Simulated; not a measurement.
Geometry relaxation, with input and output: Zr₂Se₄O (part 4 of 4)

The same run, continued: Zr₂Se₄O (slab, 14 atoms in the cell); DFT PBEsol, scalar-relativistic, plane waves, PAW, spin-polarised; cutoff 420 eV, 2×2×1 k-mesh, Fermi–Dirac smearing of 0.05 eV, collinear spins. The structure derives from an entry of the Crystallography Open Database. The input holds or restrains some coordinates. It belongs to a series of runs on one base structure; here: end point A relaxed.

Geometry of the input (Å; fractional positions):
```
7.5960  0.0000  0.0000
-3.7980  6.5783  0.0000
0.0000  0.0000  15.6440
Zr 0.0000  0.0000  0.0639
Se 0.1667  0.3333  0.1629
Se 0.3333  0.1667  0.3608
Zr -0.0000  0.5000  0.0639
Se 0.1667  0.8333  0.1629
Se 0.3333  0.6667  0.3608
Zr 0.5000  0.0000  0.0639
Se 0.6667  0.3333  0.1629
Se 0.8333  0.1667  0.3608
Zr 0.5000  0.5000  0.0639
Se 0.6667  0.8333  0.1629
Se 0.8333  0.6667  0.3608
O  0.6075  0.4317  0.4158
O  0.7766  0.4227  0.4189
```

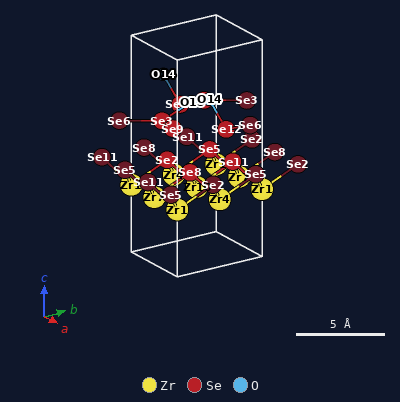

Fig. 1: The geometry at step 20 of the log (ball-and-stick view of the cell of the calculation, with the vacuum cut short, seen slightly off an axis; neighbours outside the cell are drawn fainter; atoms are numbered from 1 in the order of the input).

**Trajectory as extended XYZ, continued**
```
14
Lattice="7.5960 0.0000 0.0000 -3.7980 6.5783 0.0000 0.0000 0.0000 15.6440" Properties=species:S:1:pos:R:3:forces:R:3 step=12 energy=-61023.78120
Zr    0.0000    0.0000    1.0000   -0.0883  -0.0360   0.0087
Se   -0.0044    2.1986    2.3299   -0.0338   0.0260  -0.0027
Se    2.7157    0.8847    5.5594    0.5129  -0.1009  -0.0779
Zr   -1.8990    3.2892    1.0000   -0.0609  -0.0759  -0.0236
Se   -1.8886    5.4864    2.3057   -0.0311   0.1084  -0.1716
Se   -0.6734    5.0198    5.3241   -0.1452  -0.6509   0.1164
Zr    3.7980    0.0000    1.0000    0.1292   0.0198  -0.1495
Se    3.7906    2.1962    2.3299   -0.0235  -0.0119  -0.0407
Se    4.9836    0.3230    5.3669   -0.0106   0.5568  -0.0003
Zr    1.8990    3.2892    1.0000    0.0293   0.1053   0.1741
Se    1.8890    5.5014    2.3437    0.0024   0.0407   0.0221
Se    4.6612    4.4463    5.0456   -0.3156  -0.2515  -0.2755
O     2.9543    2.7534    6.1953   -0.0021   0.1155   0.0795
O     4.3040    3.0437    6.2302    0.0372   0.1546   0.3410
14
Lattice="7.5960 0.0000 0.0000 -3.7980 6.5783 0.0000 0.0000 0.0000 15.6440" Properties=species:S:1:pos:R:3:forces:R:3 step=13 energy=-61024.02715
Zr    0.0000    0.0000    1.0000   -0.2562   0.0840  -0.0524
Se   -0.0088    2.2026    2.3297    0.0016  -0.0187  -0.0411
Se    2.8030    0.8799    5.5731    0.5449  -0.3075  -0.1966
Zr   -1.8990    3.2892    1.0000   -0.0811  -0.1068  -0.0072
Se   -1.8929    5.5005    2.2780    0.0043   0.0332  -0.0276
Se   -0.7473    4.8987    5.3469   -0.0568  -0.0811   0.1204
Zr    3.7980    0.0000    1.0000    0.2457   0.0804  -0.2232
Se    3.7874    2.1949    2.3216   -0.0219  -0.0282  -0.1016
Se    5.0385    0.3940    5.3674   -0.0998   0.3726  -0.0067
Zr    1.8990    3.2892    1.0000   -0.0125   0.1512   0.2028
Se    1.8886    5.5074    2.3478    0.0034  -0.0141  -0.0072
Se    4.6981    4.2994    4.9229   -0.1339  -0.5513   0.2276
O     2.9606    2.7612    6.2455    0.3499  -0.1199   0.2405
O     4.2946    3.0966    6.3737   -0.4876   0.5062  -0.1276
14
Lattice="7.5960 0.0000 0.0000 -3.7980 6.5783 0.0000 0.0000 0.0000 15.6440" Properties=species:S:1:pos:R:3:forces:R:3 step=14 energy=-61024.25441
Zr    0.0000    0.0000    1.0000   -0.3392   0.1228  -0.0622
Se   -0.0096    2.2009    2.3230    0.0223  -0.0175  -0.0577
Se    2.9295    0.8518    5.5272    0.1337  -0.3468  -0.3356
Zr   -1.8990    3.2892    1.0000   -0.0760  -0.0742   0.0016
Se   -1.8941    5.5075    2.2679   -0.0215  -0.0792   0.0522
Se   -0.8042    4.8375    5.3967    0.1467   0.0471   0.1854
Zr    3.7980    0.0000    1.0000    0.2857   0.0498  -0.2861
Se    3.7842    2.1905    2.3020    0.0161  -0.0351  -0.1089
Se    5.1303    0.4668    5.3403    0.1763   0.2346  -0.0058
Zr    1.8990    3.2892    1.0000   -0.0864   0.1983   0.1669
Se    1.8890    5.5061    2.3464    0.0125  -0.0459  -0.0529
Se    4.7276    4.1500    4.8842   -0.0477  -0.4634   0.5240
O     2.9586    2.7204    6.3062    0.0715  -0.1253   0.4572
O     4.2109    3.1816    6.5283   -0.2941   0.5346  -0.4780
14
Lattice="7.5960 0.0000 0.0000 -3.7980 6.5783 0.0000 0.0000 0.0000 15.6440" Properties=species:S:1:pos:R:3:forces:R:3 step=15 energy=-61024.43350
Zr    0.0000    0.0000    1.0000   -0.2950   0.0803  -0.0578
Se   -0.0071    2.1975    2.3122    0.0144  -0.0129  -0.0136
Se    3.0468    0.8193    5.4315    0.0573  -0.2047  -0.0382
Zr   -1.8990    3.2892    1.0000   -0.0294  -0.0287  -0.0326
Se   -1.8970    5.5004    2.2725   -0.0430  -0.0864   0.1111
Se   -0.7794    4.8080    5.5061   -0.0375   0.0908   0.0787
Zr    3.7980    0.0000    1.0000    0.2288  -0.0861  -0.3228
Se    3.7855    2.1848    2.2790    0.0347   0.0059  -0.0017
Se    5.2484    0.5425    5.2992    0.1870   0.0846   0.0558
Zr    1.8990    3.2892    1.0000   -0.1328   0.2170   0.0832
Se    1.8913    5.4986    2.3365    0.0193  -0.0248  -0.0567
Se    4.7855    4.0230    4.9516    0.0565  -0.1852   0.5647
O     2.9374    2.6476    6.4225    0.4505   0.2562   0.3040
O     4.1169    3.2584    6.6820   -0.5109  -0.1057  -0.6740
14
Lattice="7.5960 0.0000 0.0000 -3.7980 6.5783 0.0000 0.0000 0.0000 15.6440" Properties=species:S:1:pos:R:3:forces:R:3 step=16 energy=-61024.50394
Zr    0.0000    0.0000    1.0000   -0.1915   0.0247  -0.0214
Se   -0.0045    2.1945    2.3072    0.0032  -0.0122  -0.0019
Se    3.1739    0.7805    5.4647    0.1357  -0.0982  -0.0099
Zr   -1.8990    3.2892    1.0000    0.0178  -0.0012  -0.0191
Se   -1.9003    5.4900    2.2871   -0.0142  -0.0279   0.0748
Se   -0.7243    4.7995    5.6574    0.1939   0.0160   0.1079
Zr    3.7980    0.0000    1.0000    0.1338  -0.1737  -0.2409
Se    3.7886    2.1829    2.2715    0.0407   0.0323   0.1008
Se    5.3909    0.5738    5.3864   -0.0812  -0.0600   0.0360
Zr    1.8990    3.2892    1.0000   -0.1392   0.1949   0.0547
Se    1.8940    5.4931    2.3268    0.0136   0.0056  -0.0254
Se    4.8811    3.9527    5.1010   -0.1364   0.0412  -0.1423
O     2.9939    2.6008    6.5286   -0.1391   0.0438  -0.0578
O     4.1286    3.2407    6.7765    0.1632   0.0147   0.1445
14
Lattice="7.5960 0.0000 0.0000 -3.7980 6.5783 0.0000 0.0000 0.0000 15.6440" Properties=species:S:1:pos:R:3:forces:R:3 step=17 energy=-61024.52108
Zr    0.0000    0.0000    1.0000   -0.0981  -0.0081  -0.0147
Se   -0.0031    2.1920    2.3051    0.0008  -0.0048  -0.0054
Se    3.2984    0.7290    5.5271   -0.0769   0.0001   0.0277
Zr   -1.8990    3.2892    1.0000    0.0176   0.0210   0.0182
Se   -1.9024    5.4837    2.3026    0.0133   0.0104   0.0345
Se   -0.5691    4.7810    5.7731   -0.3172  -0.1205  -0.1294
Zr    3.7980    0.0000    1.0000    0.0558  -0.1483  -0.1329
Se    3.7936    2.1852    2.2818    0.0075   0.0067   0.0722
Se    5.4991    0.4898    5.4810    0.1873   0.0272  -0.0064
Zr    1.8990    3.2892    1.0000   -0.0879   0.1453   0.0823
Se    1.8964    5.4911    2.3198   -0.0016   0.0102   0.0228
Se    5.0001    3.9418    5.1729    0.2941   0.1291   0.0804
O     3.1015    2.5939    6.5653    0.0905  -0.0063  -0.0015
O     4.2424    3.2274    6.8415   -0.0851  -0.0621  -0.0478
14
Lattice="7.5960 0.0000 0.0000 -3.7980 6.5783 0.0000 0.0000 0.0000 15.6440" Properties=species:S:1:pos:R:3:forces:R:3 step=18 energy=-61024.54575
Zr    0.0000    0.0000    1.0000   -0.0858  -0.0125  -0.0335
Se   -0.0034    2.1903    2.3062    0.0143  -0.0045  -0.0130
Se    3.4562    0.6280    5.4570   -0.0696   0.0783   0.0034
Zr   -1.8990    3.2892    1.0000    0.0212   0.0316   0.0330
Se   -1.9002    5.4851    2.3063   -0.0142  -0.0014   0.0148
Se   -0.4475    4.6863    5.6980   -0.0198  -0.1324  -0.0300
Zr    3.7980    0.0000    1.0000    0.0753  -0.1193  -0.1282
Se    3.7935    2.1875    2.2863    0.0057  -0.0205   0.0240
Se    5.6614    0.4206    5.4533    0.1177   0.0060  -0.0203
Zr    1.8990    3.2892    1.0000   -0.0974   0.1543   0.1095
Se    1.8970    5.4921    2.3224    0.0096  -0.0048   0.0159
Se    5.1382    3.8739    5.0791    0.0472   0.0601  -0.0179
O     3.2324    2.5125    6.4514    0.0377   0.0030   0.0035
O     4.3604    3.1588    6.7408   -0.0419  -0.0379   0.0389
14
Lattice="7.5960 0.0000 0.0000 -3.7980 6.5783 0.0000 0.0000 0.0000 15.6440" Properties=species:S:1:pos:R:3:forces:R:3 step=19 energy=-61024.55824
Zr    0.0000    0.0000    1.0000   -0.0844  -0.0224  -0.0683
Se   -0.0012    2.1884    2.3047    0.0102  -0.0054  -0.0074
Se    3.6178    0.5451    5.4007    0.0133   0.0335   0.0490
Zr   -1.8990    3.2892    1.0000    0.0213   0.0355   0.0526
Se   -1.9016    5.4853    2.3103   -0.0037  -0.0088   0.0097
Se   -0.2926    4.5868    5.6342    0.0604  -0.0444  -0.0169
Zr    3.7980    0.0000    1.0000    0.0925  -0.1332  -0.1086
Se    3.7939    2.1855    2.2901    0.0067  -0.0016  -0.0095
Se    5.8303    0.3648    5.4141   -0.0003   0.0131  -0.0269
Zr    1.8990    3.2892    1.0000   -0.0835   0.1666   0.1272
Se    1.8993    5.4914    2.3264    0.0087  -0.0212  -0.0204
Se    5.2822    3.8210    5.0163   -0.0580   0.0249  -0.0300
O     3.3718    2.4425    6.3691    0.0216  -0.0202  -0.0074
O     4.4888    3.0971    6.6747   -0.0047  -0.0164   0.0570
14
Lattice="7.5960 0.0000 0.0000 -3.7980 6.5783 0.0000 0.0000 0.0000 15.6440" Properties=species:S:1:pos:R:3:forces:R:3 step=20 energy=-61024.56484
Zr    0.0000    0.0000    1.0000   -0.0682  -0.0318  -0.0883
Se    0.0011    2.1869    2.3034    0.0035  -0.0033  -0.0090
Se    3.7462    0.4872    5.4167    0.0372  -0.0061   0.0014
Zr   -1.8990    3.2892    1.0000    0.0268   0.0404   0.0741
Se   -1.9022    5.4851    2.3139    0.0063  -0.0047   0.0084
Se   -0.1717    4.5100    5.5873    0.0367  -0.0249  -0.0157
Zr    3.7980    0.0000    1.0000    0.0941  -0.1401  -0.0776
Se    3.7948    2.1849    2.2922    0.0043   0.0046  -0.0133
Se    5.9631    0.3319    5.4030   -0.0720   0.0171  -0.0305
Zr    1.8990    3.2892    1.0000   -0.0692   0.1516   0.1217
Se    1.9016    5.4883    2.3257   -0.0015  -0.0153  -0.0350
Se    5.3729    3.8004    4.9977   -0.0389   0.0184   0.0246
O     3.4892    2.3879    6.3548    0.0214  -0.0316   0.0308
O     4.5986    3.0545    6.6633    0.0195   0.0257   0.0084
14
Lattice="7.5960 0.0000 0.0000 -3.7980 6.5783 0.0000 0.0000 0.0000 15.6440" Properties=species:S:1:pos:R:3:forces:R:3 step=21 energy=-61024.56970
Zr    0.0000    0.0000    1.0000   -0.0415  -0.0459  -0.0992
Se    0.0028    2.1860    2.3013   -0.0100   0.0051   0.0016
Se    3.8108    0.4593    5.4403    0.0689  -0.0566   0.0052
Zr   -1.8990    3.2892    1.0000    0.0286   0.0474   0.0895
Se   -1.9018    5.4848    2.3171    0.0086   0.0012   0.0011
Se   -0.0983    4.4631    5.5573   -0.0397   0.0220  -0.0238
Zr    3.7980    0.0000    1.0000    0.0772  -0.1421  -0.0691
Se    3.7957    2.1849    2.2928    0.0032   0.0086  -0.0021
Se    6.0289    0.3280    5.3699   -0.0769   0.0142  -0.0288
Zr    1.8990    3.2892    1.0000   -0.0519   0.1163   0.0930
Se    1.9024    5.4849    2.3205   -0.0109   0.0108  -0.0180
Se    5.4132    3.8046    5.0141    0.0036   0.0034   0.0527
O     3.5655    2.3510    6.3852   -0.0010   0.0039   0.0402
O     4.6682    3.0332    6.6863    0.0417   0.0115  -0.0424
14
Lattice="7.5960 0.0000 0.0000 -3.7980 6.5783 0.0000 0.0000 0.0000 15.6440" Properties=species:S:1:pos:R:3:forces:R:3 step=22 energy=-61024.57373
Zr    0.0000    0.0000    1.0000   -0.0134  -0.0535  -0.1016
Se    0.0025    2.1863    2.3002   -0.0098   0.0110   0.0065
Se    3.8532    0.4401    5.4787    0.0174  -0.0501  -0.0269
Zr   -1.8990    3.2892    1.0000    0.0254   0.0563   0.0943
Se   -1.9009    5.4845    2.3195    0.0054   0.0095  -0.0112
Se   -0.0645    4.4387    5.5363   -0.0858  -0.0043  -0.0307
Zr    3.7980    0.0000    1.0000    0.0456  -0.1309  -0.0733
Se    3.7971    2.1857    2.2939   -0.0055   0.0053   0.0051
Se    6.0667    0.3328    5.3105   -0.0587  -0.0024   0.0015
Zr    1.8990    3.2892    1.0000   -0.0379   0.0830   0.0772
Se    1.9014    5.4848    2.3145   -0.0117   0.0222   0.0036
Se    5.4228    3.8087    5.0381    0.0776   0.0178   0.0913
O     3.6275    2.3212    6.4486    0.0371   0.0276   0.0531
O     4.7335    3.0120    6.7224    0.0145   0.0086  -0.0886
14
Lattice="7.5960 0.0000 0.0000 -3.7980 6.5783 0.0000 0.0000 0.0000 15.6440" Properties=species:S:1:pos:R:3:forces:R:3 step=23 energy=-61024.57424
Zr    0.0000    0.0000    1.0000    0.0102  -0.0492  -0.1082
Se    0.0009    2.1878    2.3007    0.0040   0.0063  -0.0011
Se    3.8801    0.4044    5.5182    0.0843  -0.0453   0.0303
Zr   -1.8990    3.2892    1.0000    0.0159   0.0673   0.0934
Se   -1.8989    5.4856    2.3207   -0.0042   0.0117  -0.0108
Se    0.0180    4.4000    5.4897   -0.1449   0.0737  -0.0280
Zr    3.7980    0.0000    1.0000    0.0165  -0.0980  -0.0971
Se    3.7977    2.1880    2.2963   -0.0050  -0.0066   0.0092
Se    6.0859    0.3008    5.2521    0.0165   0.0284  -0.0141
Zr    1.8990    3.2892    1.0000   -0.0332   0.0620   0.0710
Se    1.8990    5.4877    2.3091   -0.0006   0.0161   0.0364
Se    5.4806    3.8072    5.0610    0.0565  -0.0917   0.1075
O     3.7444    2.2843    6.5238    0.0821   0.0664   0.0481
O     4.8754    2.9571    6.7504   -0.0981  -0.0411  -0.1368
14
Lattice="7.5960 0.0000 0.0000 -3.7980 6.5783 0.0000 0.0000 0.0000 15.6440" Properties=species:S:1:pos:R:3:forces:R:3 step=24 energy=-61024.57791
Zr    0.0000    0.0000    1.0000   -0.0077  -0.0455  -0.0951
Se    0.0006    2.1886    2.3011    0.0053   0.0031  -0.0054
Se    3.8727    0.4093    5.5242    0.0108   0.0164  -0.0036
Zr   -1.8990    3.2892    1.0000    0.0108   0.0628   0.0945
Se   -1.8990    5.4864    2.3188   -0.0083   0.0008  -0.0102
Se   -0.0208    4.4151    5.4821   -0.0157  -0.0129   0.0078
Zr    3.7980    0.0000    1.0000    0.0252  -0.0986  -0.0953
Se    3.7970    2.1877    2.2965   -0.0025  -0.0030   0.0027
Se    6.0777    0.3237    5.2521   -0.0119  -0.0234   0.0025
Zr    1.8990    3.2892    1.0000   -0.0340   0.0827   0.0841
Se    1.8984    5.4896    2.3123    0.0044   0.0006   0.0084
Se    5.4543    3.7869    5.0641    0.0055  -0.0180   0.0430
O     3.7258    2.2810    6.5482    0.0987   0.0823   0.0327
O     4.8554    2.9594    6.7605   -0.0806  -0.0474  -0.0660
14
Lattice="7.5960 0.0000 0.0000 -3.7980 6.5783 0.0000 0.0000 0.0000 15.6440" Properties=species:S:1:pos:R:3:forces:R:3 step=25 energy=-61024.57871
Zr    0.0000    0.0000    1.0000   -0.0194  -0.0454  -0.0945
Se    0.0010    2.1890    2.3005   -0.0010   0.0018  -0.0009
Se    3.8662    0.4163    5.5402   -0.0113   0.0109  -0.0118
Zr   -1.8990    3.2892    1.0000    0.0068   0.0582   0.0925
Se   -1.8999    5.4864    2.3173    0.0022  -0.0037  -0.0014
Se   -0.0287    4.4235    5.5046   -0.0102  -0.0083  -0.0014
Zr    3.7980    0.0000    1.0000    0.0329  -0.1025  -0.0884
Se    3.7966    2.1874    2.2965    0.0033  -0.0015   0.0055
Se    6.0698    0.3087    5.2669   -0.0010  -0.0058   0.0009
Zr    1.8990    3.2892    1.0000   -0.0302   0.0944   0.0863
Se    1.8987    5.4900    2.3139    0.0001   0.0009   0.0066
Se    5.4532    3.7826    5.0780    0.0057  -0.0113   0.0250
O     3.7217    2.2898    6.5664    0.0895   0.0396   0.0222
O     4.8550    2.9619    6.7738   -0.0673  -0.0273  -0.0406
14
Lattice="7.5960 0.0000 0.0000 -3.7980 6.5783 0.0000 0.0000 0.0000 15.6440" Properties=species:S:1:pos:R:3:forces:R:3 step=26 energy=-61024.57912
Zr    0.0000    0.0000    1.0000   -0.0259  -0.0472  -0.0936
Se    0.0010    2.1895    2.3001   -0.0002  -0.0020   0.0003
Se    3.8698    0.4167    5.5413   -0.0051   0.0046   0.0042
Zr   -1.8990    3.2892    1.0000    0.0016   0.0538   0.0882
Se   -1.8999    5.4861    2.3165    0.0028  -0.0028   0.0043
Se   -0.0236    4.4240    5.5038    0.0033   0.0056  -0.0057
Zr    3.7980    0.0000    1.0000    0.0398  -0.1016  -0.0860
Se    3.7969    2.1873    2.2975    0.0016  -0.0002   0.0004
Se    6.0723    0.2961    5.2607    0.0039  -0.0001   0.0021
Zr    1.8990    3.2892    1.0000   -0.0231   0.1004   0.0918
Se    1.8987    5.4904    2.3153    0.0003  -0.0015  -0.0043
Se    5.4623    3.7723    5.0802   -0.0039  -0.0044   0.0011
O     3.7399    2.2859    6.5815    0.0486   0.0230   0.0068
O     4.8753    2.9557    6.7775   -0.0437  -0.0276  -0.0094
14
Lattice="7.5960 0.0000 0.0000 -3.7980 6.5783 0.0000 0.0000 0.0000 15.6440" Properties=species:S:1:pos:R:3:forces:R:3 step=27 energy=-61024.57927
Zr    0.0000    0.0000    1.0000   -0.0217  -0.0492  -0.0926
Se    0.0009    2.1896    2.2999    0.0014  -0.0030  -0.0007
Se    3.8770    0.4162    5.5488   -0.0001   0.0042   0.0015
Zr   -1.8990    3.2892    1.0000   -0.0003   0.0535   0.0873
Se   -1.8995    5.4857    2.3168    0.0002   0.0003   0.0021
Se   -0.0143    4.4240    5.4942    0.0101   0.0066  -0.0014
Zr    3.7980    0.0000    1.0000    0.0378  -0.0985  -0.0855
Se    3.7972    2.1873    2.2981   -0.0009  -0.0010  -0.0013
Se    6.0788    0.2904    5.2592    0.0012   0.0015   0.0000
Zr    1.8990    3.2892    1.0000   -0.0193   0.0986   0.0930
Se    1.8987    5.4907    2.3150    0.0002  -0.0026  -0.0021
Se    5.4719    3.7661    5.0809   -0.0065  -0.0024  -0.0091
O     3.7598    2.2829    6.5960    0.0275   0.0114   0.0023
O     4.8981    2.9496    6.7809   -0.0297  -0.0194   0.0066
```

**Results in brief**

- outcome: converged under the restraints of the input
- electrons treated: 188
- free energy: −61024.5793 eV
- Fermi energy: 1.228 eV
- net moment of the cell: 0.00 μB
- integrated absolute moment: 0.01 μB
- final volume: 781.71 Å³
- largest force (length of the vector) at the end, held atoms and coordinates included: 0.137 eV/Å
- hardware: 4 threads of Intel Xeon @ 2.90GHz (Ice Lake), 16 GiB of memory available, shared host
- wall time: 14 min (CPU time 52 min)
- peak memory: 2.5 GiB

**Remarks**

The electronic state found may not be the lowest one. Notes on the run: the magnetisation did not meet its threshold; a screening estimate came out negative during mixing; starting moments were lost or changed.
